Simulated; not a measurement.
Run report: C$_{8}$HCl, single-point calculation

The run: single-point calculation of C$_{8}$HCl (slab, 10 atoms in the cell). Method and program: DFT PBE+D3(BJ), scalar-relativistic, plane waves, PAW, PAW set soft_1, no spin polarisation.

The structure derives from an entry of the Crystallography Open Database. Figures and captions count atoms from 1; the log counts them from 0 in places.

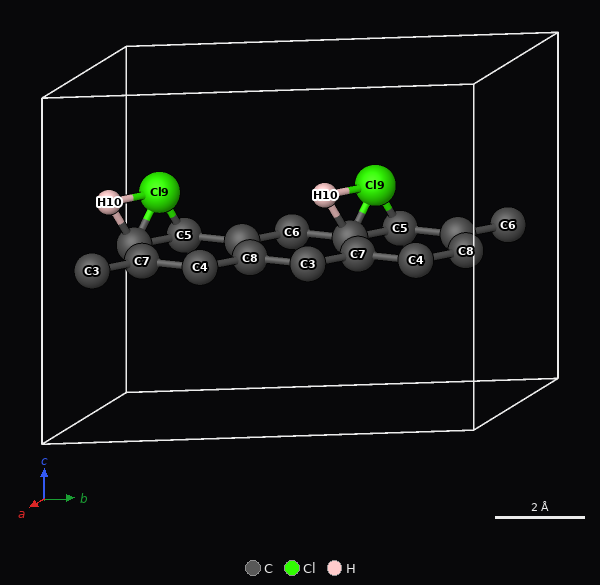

The structure (ball-and-stick view of the 1 × 2 repeat of the cell, with the vacuum cut short, seen slightly off an axis; atoms are numbered from 1 in the order of the input). An atom can appear more than once, as a periodic image. Near neighbours in the periodic cell (some may lie outside the picture): C has 3 C at 1.42 Å, 1 Cl at 1.33 Å and 1 H at 1.33 Å; C has 3 C at 1.42 Å; C has 3 C at 1.42 Å and 1 Cl at 1.32 Å; Cl has 2 C at 1.32 to 1.33 Å and 1 H at 1.44 Å; H has 1 C at 1.33 Å and 1 Cl at 1.44 Å.

Summary:

```tsv
quantity	value
outcome	converged
electrons treated	40
free energy	−3081.7075 eV
work function, top face	3.51 eV
work function, bottom face	3.37 eV
Fermi energy	−0.658 eV
gap on the k-point mesh	0.26 eV
work function (upper face)	3.51 eV
largest force (length of the vector)	50.415 eV/Å
hardware	1 thread of Arm Neoverse V1, 24 GiB of memory available, shared host
wall time	23 s
peak memory	0.5 GiB
```

The program warns: the exchange-correlation potential is rough where the density is thin.

Input:
```yaml
crystal:
  lattice:
    - [4.9313048819, 0.0, 0.0]
    - [-2.4656524409, 4.2706353015, 0.0]
    - [0.0, 0.0, 18.0000331942]
  atoms:
    - { symbol: C, position: [0.3333333333, 0.1666666667, 0.2222236565] }
    - { symbol: C, position: [0.3333333333, 0.6666666667, 0.2222236565] }
    - { symbol: C, position: [0.8333333333, 0.1666666667, 0.2222236565] }
    - { symbol: C, position: [0.8333333333, 0.6666666667, 0.2222236565] }
    - { symbol: C, position: [0.1666666667, 0.3333333333, 0.2222218124] }
    - { symbol: C, position: [0.1666666667, 0.8333333333, 0.2222218124] }
    - { symbol: C, position: [0.6666666667, 0.3333333333, 0.2222218124] }
    - { symbol: C, position: [0.6666666667, 0.8333333333, 0.2222218124] }
    - { symbol: Cl, position: [0.2490367417, 0.2509632583, 0.284445764] }
    - { symbol: H, position: [0.417629925, 0.082370075, 0.284445764] }
basis:
  ecutwfc: 420
kpoints:
  mp_grid: { grid: [6, 6, 1] }
hamiltonian:
  xc: pbe
  pseudopotentials: { kind: paw, paw: { folder: soft_1 } }
  dispersion: d3bj
scf:
  occupations: { method: gaussian, width: 0.1 }
output:
  forces: true
  eigenvalues: true
  write_density: true
  write_potential: true
  elf: true
  volumetric_format: npy
efield:
  axis: 3
  dipole_correction: true
  ramp_width: 0.04
```

Launched with:
```bash
dft run input.yaml --threads 1 --pin off --max-ram 3072MiB --backend cpu --events-out ev --progress --plain --runs-dir out
```

What the program printed:
```
Engine: dft, aarch64-unknown-linux-gnu
Pseudopotentials: kind: paw
Pseudopotential: C, paw, valence charge 4, recommended cutoff 420 eV (normal), [file]
Pseudopotential: Cl, paw, valence charge 7, recommended cutoff 420 eV (normal), [file]
Pseudopotential: H, paw, valence charge 1, recommended cutoff 420 eV (normal), [file]
Functional definition: PBE
  parameter kappa = 0.804
  parameter beta = 0.06672455060314922
  exchange = pbe_x(kappa = kappa, mu = beta*pi^2/3)
  correlation = pbe_c(beta = beta)
Crystal: 10 atoms, lattice volume = 379.077 Å³
Basis set: ecut = 420 eV, 7375 PW (Γ), exchange–correlation on 72×72×250 points (8 copies of the dense FFT grid, shifted against one another)
Bands: 30, of which v1, the nominal top of the filled ones, is band 20 counted from 1 (19 counted from 0)
Symmetry: 2 space group operations
Space group: Cm (ITA 8), of the structure as read, at distance tolerance 7.2e-5 Å
k-points: 13 of 36 (time reversal used)
Non-local potential: C, projectors of the file, l = 0: 2, l = 1: 2, l = 2: 1
Non-local potential: Cl, projectors of the file, l = 0: 2, l = 1: 2, l = 2: 1
Non-local potential: H, projectors of the file, l = 0: 2, l = 1: 1
PAW form: soft (Blöchl's): semilocal exchange-correlation on the pseudo side does not see the compensation charge
PAW one-centre angular grid: C, 110 points (default); XC on 64 Gauss nodes
PAW one-centre angular grid: Cl, 110 points (default); XC on 64 Gauss nodes
PAW one-centre angular grid: H, 110 points (default); XC on 64 Gauss nodes
Initial density: superposition of atomic densities (neutral atoms: chi_scale 0, normalization atom)
Initial wavefunctions: pseudopotential atomic-orbital guess
Functional: x = pbe(κ = 0.804, μ = 0.2195149727645171), c = pbe(β = 0.06672455060314922)
SCF iter   1: F=—  HF=-3088.609496 eV  |F-HF|=—  |Δ(HF+E_count)|=         —  Δρ=6.70e-2  dr2=2.07e1  ethr=3.10e-3  p=-0.000 e·Å  D=-8.19e-7 V/Å  ΔV_dip=0.00 eV  dr2_dipole=3.94e-1  V_vac-E_F(+/−)=6.65/6.65 eV  ⟨swp⟩=9.2  Hψ=2863  notcnv=0  defer=18
efield: sawtooth ramp at fractional position 0.7333 (placed from the atoms, in the widest stretch of the axis that holds none; the zero of the levels goes with the place), width 0.0400; the density the first Hamiltonian is built on has a dipole p = -0.000 e·Å; the dipole correction subtracts the counter field D = -8.19e-7 V/Å, which shifts the + side's vacuum level by +0.00 eV against the − side's; the planar-averaged density in the ramp window peaks in size at 1.1e-6 e/Å³
preconditioner: auto → Resta (q_TF=auto, 1.875 Å⁻¹)  ε∞=1.6  [insulator: Δε(μ)=0.316 eV  Ē_g=15.800 eV  σ=0.100 eV  W_gap=0.97  n_scr=52 (ndim 8)  ℏωp=11.8 eV  f_vac=0.728  D(μ)=0.06/eV (n_scr^D=0)  ε∞_Penn≈1.6  vacuum switching on, ρ_ref=1.8e-2 e/Å³]
SCF iter   2: F=—  HF=-3083.504061 eV  |F-HF|=—  |Δ(HF+E_count)|=    5.11e0  Δρ=3.34e-2  dr2=7.83e0  ethr=3.10e-3  p=0.438 e·Å  D=2.09e-1 V/Å  ΔV_dip=-3.76 eV  dr2_dipole=9.81e-1  V_vac-E_F(+/−)=2.57/6.34 eV  ⟨swp⟩=5.8  Hψ=1275  notcnv=0  defer=51
SCF iter   3: F=—  HF=-3082.257280 eV  |F-HF|=—  |Δ(HF+E_count)|=    1.25e0  Δρ=1.83e-2  dr2=3.30e0  ethr=3.10e-3  p=-0.118 e·Å  D=-5.64e-2 V/Å  ΔV_dip=1.02 eV  dr2_dipole=2.90e-1  V_vac-E_F(+/−)=4.07/3.06 eV  ⟨swp⟩=4.8  Hψ=1041  notcnv=0  defer=54
SCF iter   4: F=—  HF=-3081.725935 eV  |F-HF|=—  |Δ(HF+E_count)|=   5.31e-1  Δρ=7.39e-3  dr2=1.37e-1  ethr=3.10e-3  p=0.002 e·Å  D=9.83e-4 V/Å  ΔV_dip=-0.02 eV  dr2_dipole=4.08e-5  V_vac-E_F(+/−)=3.56/3.58 eV  ⟨swp⟩=4.5  Hψ=813  notcnv=0  defer=45
SCF iter   5: F=—  HF=-3081.706694 eV  |F-HF|=—  |Δ(HF+E_count)|=   1.92e-2  Δρ=2.35e-3  dr2=1.28e-2  ethr=3.41e-4  p=-0.001 e·Å  D=-2.49e-4 V/Å  ΔV_dip=0.00 eV  dr2_dipole=5.40e-5  V_vac-E_F(+/−)=3.43/3.42 eV  ⟨swp⟩=2.8  Hψ=685  notcnv=0  defer=45
SCF iter   6: F=—  HF=-3081.707677 eV  |F-HF|=—  |Δ(HF+E_count)|=   9.82e-4  Δρ=8.40e-4  dr2=3.11e-3  ethr=3.20e-5  p=-0.017 e·Å  D=-8.01e-3 V/Å  ΔV_dip=0.14 eV  dr2_dipole=1.29e-4  V_vac-E_F(+/−)=3.49/3.35 eV  ⟨swp⟩=2.7  Hψ=578  notcnv=0  defer=45
SCF iter   7: F=—  HF=-3081.707643 eV  |F-HF|=—  |Δ(HF+E_count)|=   3.38e-5  Δρ=1.99e-4  dr2=1.77e-4  ethr=7.77e-6  p=-0.014 e·Å  D=-6.81e-3 V/Å  ΔV_dip=0.12 eV  dr2_dipole=1.44e-5  V_vac-E_F(+/−)=3.50/3.37 eV  ⟨swp⟩=3.0  Hψ=593  notcnv=0  defer=45
SCF iter   8: F=—  HF=-3081.707645 eV  |F-HF|=—  |Δ(HF+E_count)|=   2.28e-6  Δρ=6.70e-5  dr2=2.39e-5  ethr=4.41e-7  p=-0.016 e·Å  D=-7.58e-3 V/Å  ΔV_dip=0.14 eV  dr2_dipole=1.81e-6  V_vac-E_F(+/−)=3.50/3.37 eV  ⟨swp⟩=2.1  Hψ=545  notcnv=0  defer=45
SCF iter   9: F=—  HF=-3081.707522 eV  |F-HF|=—  |Δ(HF+E_count)|=   1.23e-4  Δρ=2.04e-5  dr2=1.31e-6  ethr=5.97e-8  p=-0.016 e·Å  D=-7.84e-3 V/Å  ΔV_dip=0.14 eV  dr2_dipole=2.00e-9  V_vac-E_F(+/−)=3.51/3.37 eV  ⟨swp⟩=2.5  Hψ=633  notcnv=0  defer=45
SCF iter  10: F=—  HF=-3081.707523 eV  |F-HF|=—  |Δ(HF+E_count)|=   3.30e-7  Δρ=6.40e-6  dr2=1.06e-7  ethr=3.29e-9  p=-0.016 e·Å  D=-7.87e-3 V/Å  ΔV_dip=0.14 eV  dr2_dipole=3.72e-10  V_vac-E_F(+/−)=3.51/3.37 eV  ⟨swp⟩=2.0  Hψ=588  notcnv=0  defer=45
SCF iter  11: F=-3081.707523 eV  HF=-3081.707523 eV  |F-HF|=1.66e-8  |Δ(HF+E_count)|=   6.33e-8  Δρ=2.19e-6  dr2=2.45e-8  ethr=2.50e-10  p=-0.016 e·Å  D=-7.87e-3 V/Å  ΔV_dip=0.14 eV  dr2_dipole=1.57e-10  V_vac-E_F(+/−)=3.51/3.37 eV  ⟨swp⟩=25.1  Hψ=4410  notcnv=0
SCF 1 converged in 11 iterations: F = -3081.707523 eV  dr2 = 2.45e-8
  greatest PAW one-centre occupation: 0.954 electrons in one spin orbital (limit 2), on the Cl atom at site 8 (counted from 0), in its partial waves of l = 0
```

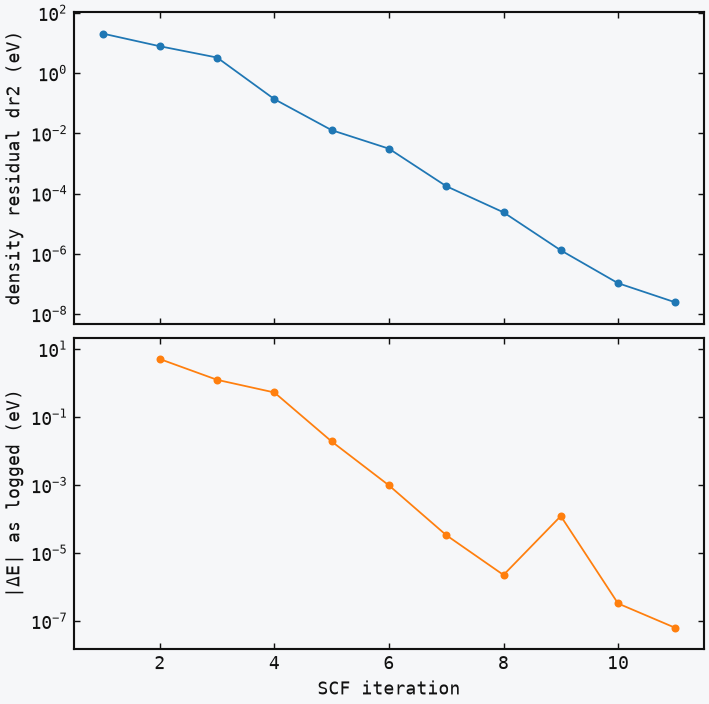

Convergence of the self-consistent field: density residual dr2 and size of the energy change against the SCF iteration. The residual falls at every step.

```
WARN: The output density's exchange-correlation potential varies sharply where the density is thin. Do not read a vacuum level from v_tot or v_xc, or from such a field of the output density. On a cell that repeats whose density bears no net charge and no dipole along the vacuum's axis use v_es (v_loc + v_h of the components); under efield.dipole_correction with no amplitude use v_es + v_field, which holds any external_charges[].barrier, or the levels of the report's work_function block, which leave it out; under a non-zero efield.amplitude the vacuum is tilted and has no level; on a cell that repeats and bears such a dipole with no correction it is tilted too, and efield.dipole_correction with no amplitude gives each side of its ramp a level where efield: is served; in a cell that repeats whose density bears a net charge (total_charge, or a fill off its count) it is curved and has none; of a slab under crystal.periodic whose density bears no net charge use v_es, which has a level on each side, short of where the two are joined; of another it falls or rises all the way out and has none; of a slab beside external_charges read slab_vacuum_level instead, which it has where they leave it neutral. The grid or the basis barely resolves most such structure, and the values can differ between equally converged runs; as a rule a tighter scf.convergence.dr2_threshold does not remove it. Where the density itself ripples (under the LDA too) a higher basis.ecutwfc lessens it. The files hold the spikes' plane waves up to the density's cutoff. Files: v_tot_of_output_density and the like, and their columns of v_z.tsv (output.write_potential); v_xc_of_output_density and the like, and their columns of v_comp_z.tsv (output.write_potential_components). Measured: with its Gaussian average of σ = 0.25 Å subtracted twice, the exchange-correlation potential is over 0.1 eV at 5 of the grid points where the equally averaged density (valence and model cores) is under 1e-3 e/Å³, and 0.119 eV at the most among them, at an averaged density of 6.1e-8 e/Å³. See output.write_potential in the manual, Limitations
SCF converged after 11 iterations
Free energy (F): -3081.707523 eV
Harris-Foulkes:  -3081.707523 eV  (|F-HF|=1.66e-8)
Internal energy: -3081.705959 eV  (E = F + TS)
E sigma→0 (E₀):  -3081.706741 eV
Entropy (-TS):   -0.001564 eV (-0.156 meV/atom)
Fermi energy:    -0.657749 eV
Dipole field:    D = -0.007886 V/Å  (p = -0.016521 e·Å, saw-weighted, corrected)
Work function:   Φ+ = 3.5069 eV   Φ− = 3.3650 eV
Levels:          The Fermi level and band energies are counted from a zero that moves with the ramp; work functions are not
--- Per-component energies (eV) ---
  E_band       = -473.173522
  E_kinetic    = 939.179605
  E_local      = -16982.808685  (includes V_loc(G=0)·N_el)
  E_nonlocal   = 227.669327
  E_hartree    = 8012.235336
  E_xc         = -506.364871
  E_vxc        = -609.646588  (∫ρ·V_xc dr)
  E_paw        = -1465.358613  (= ΣΔE_a)
  E_vpaw       = -71.932002  (= ΣTr[D̂ρ^β])
  E_aug_tail   = -0.000724  (compensation charges beyond the density's cutoff)
  E_efield     = 0.000065  (sawtooth field / dipole correction)
  E_vefield    = -0.105863  (∫n·V_field dr)
  E_ewald      = 6694.675908
  E_disp       = -0.933306  (pairwise vdW)
  E_smearing   = -0.001564  (= −TS)
  E_closure    = 0.000000  (closes the sum)
  Σ components = -3081.707523   (vs F -3081.707523, Δ=0.00e0)
--- Forces (eV/Å), atoms counted from 1 ---
  atom   1  C      9.24999033    -5.34048440   -22.59543386
  atom   2  C     -1.05146625     4.70606788    -3.37252423
  atom   3  C     -4.60130746    -1.44243746    -3.37252423
  atom   4  C     -0.16109028     0.09300552    -0.04846880
  atom   5  C    -17.18150122     9.91974435   -23.73785907
  atom   6  C      1.56264360    -5.20671956    -1.76435531
  atom   7  C      5.29047321     1.25007072    -1.76435531
  atom   8  C     -0.00001124     0.00000649    -0.63770274
  atom   9  Cl     1.58167849    -0.91318250    50.38210159
  atom  10  H      5.31060799    -3.06608095     6.91124578
  max |Σ_I F_I| component: 1.24e-4 eV/Å
--- Band table (eV; the first three rows and the last of 13) ---
  k-point 0: bands = ["-29.8024", "-20.4136", "-20.0093", "-17.6341", "-16.5017", "-16.0748", "-15.4625", "-15.3110", "-11.2880", "-10.8412", "-9.8413", "-9.2751", "-9.0623", "-6.7640", "-6.0697", "-5.6595", "-5.4347", "-4.5193", "-2.6406", "-2.2205", "-0.0561", "0.8289", "1.5840", "1.9003", "2.1265", "2.9776", "3.2507", "3.3367", "3.9565", "4.4641"]
  k-point 1: bands = ["-29.7939", "-20.6986", "-19.8289", "-17.8496", "-16.6761", "-15.9576", "-15.3472", "-14.2565", "-11.8299", "-10.7653", "-10.0635", "-9.2651", "-9.0725", "-7.1327", "-6.2310", "-5.8454", "-5.5905", "-4.7849", "-2.8009", "-1.6403", "-0.0326", "1.0484", "1.7513", "2.1881", "2.3688", "3.1181", "3.2816", "3.9048", "4.1761", "4.8453"]
  k-point 2: bands = ["-29.7768", "-21.0207", "-19.7034", "-18.4201", "-16.2468", "-15.6275", "-14.7316", "-13.5150", "-12.0710", "-11.1341", "-10.1505", "-9.4515", "-8.8123", "-8.0381", "-7.4172", "-6.4953", "-5.5015", "-4.5400", "-2.6999", "-1.1618", "-0.1718", "1.4732", "2.3221", "2.8662", "3.0402", "3.4841", "3.9322", "4.4777", "4.7740", "5.4769"]
  k-point 12: bands = ["-29.7626", "-21.6459", "-18.5815", "-18.4932", "-16.3701", "-15.6127", "-14.8670", "-13.4736", "-12.6055", "-11.0870", "-9.7002", "-9.2697", "-8.6601", "-8.6218", "-7.4635", "-6.1416", "-5.9301", "-5.2721", "-2.6872", "-0.9756", "0.0378", "1.7787", "3.1996", "3.5088", "3.8766", "4.0159", "4.1803", "4.6003", "5.0974", "5.1368"]
```

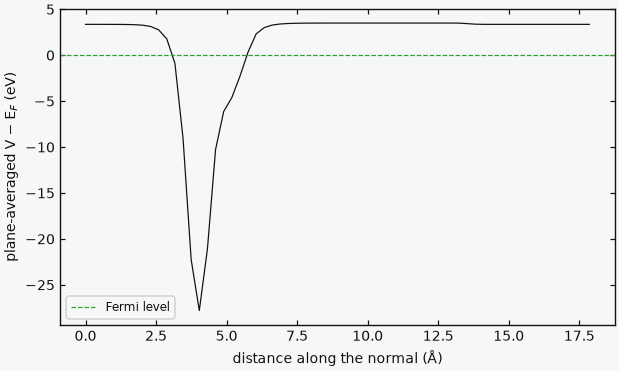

Plane average of the electrostatic potential energy of an electron across the cell, from the Fermi level. The vacuum level lies 3.51 eV above the Fermi level on the upper side and 3.37 eV on the lower.

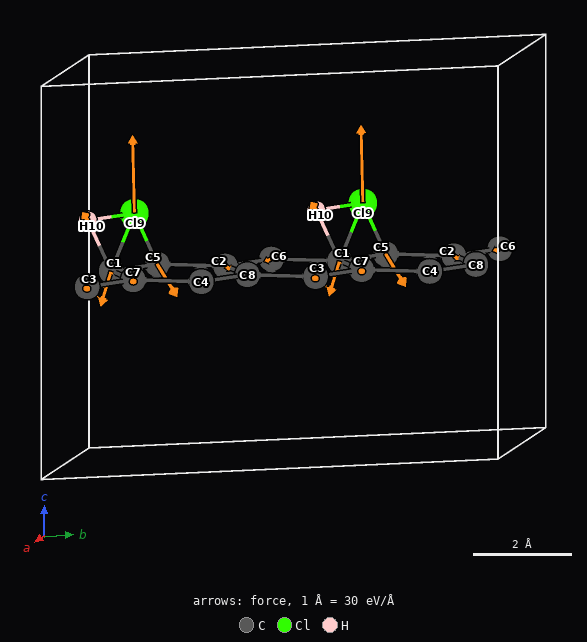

Forces on the atoms as orange arrows (ball-and-stick view of the 1 × 2 repeat of the cell, with the vacuum cut short, seen slightly off an axis; atoms are numbered from 1 in the order of the input); the smallest are left out. The largest act on Cl9 (50.42 eV/Å); C5 (30.94 eV/Å); C1 (24.99 eV/Å). The geometry is not a stationary point of this energy.

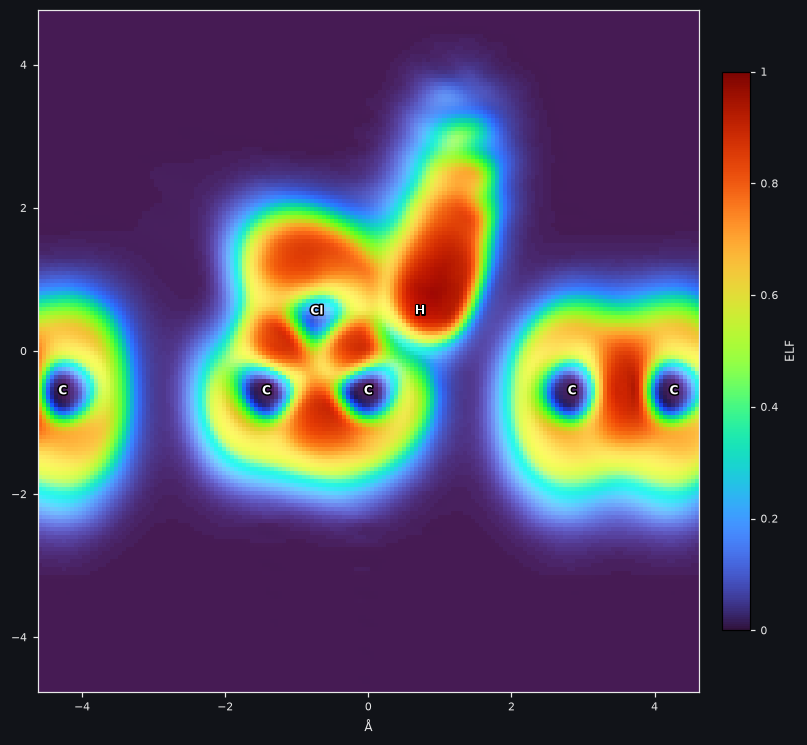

Electron localisation function on the (110) plane of the calculation cell, a cut from vacuum to vacuum. Atoms in the plane: C, Cl and H. C–H (1.33 Å): the ELF climbs to about 0.90 towards the hydrogen, as it does in any bond to H. C–C (1.42 Å): the ELF peaks at about 0.80 between the atoms, which marks a shared electron pair. Cl–H (1.44 Å): the ELF climbs to about 0.95 towards the hydrogen. Core electrons are frozen (PAW), so the fields are smoothed inside the atomic spheres.

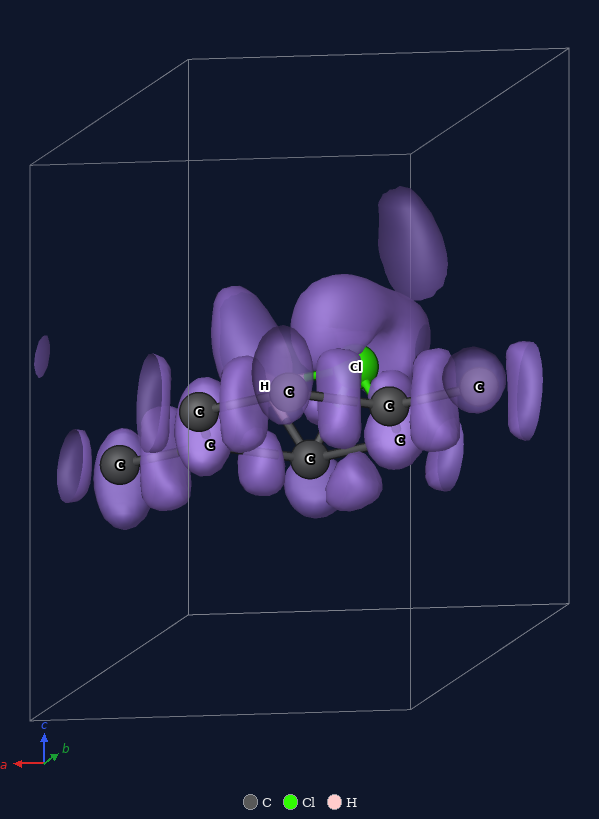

Isosurface of the electron localisation function at 0.8 (purple), seen at an oblique angle. Only the valence region is drawn (cores and ρ < 0.01 e/Å³ removed). Sticks mark near contacts. C–H (1.33 Å): the ELF climbs to about 0.90 towards the hydrogen.
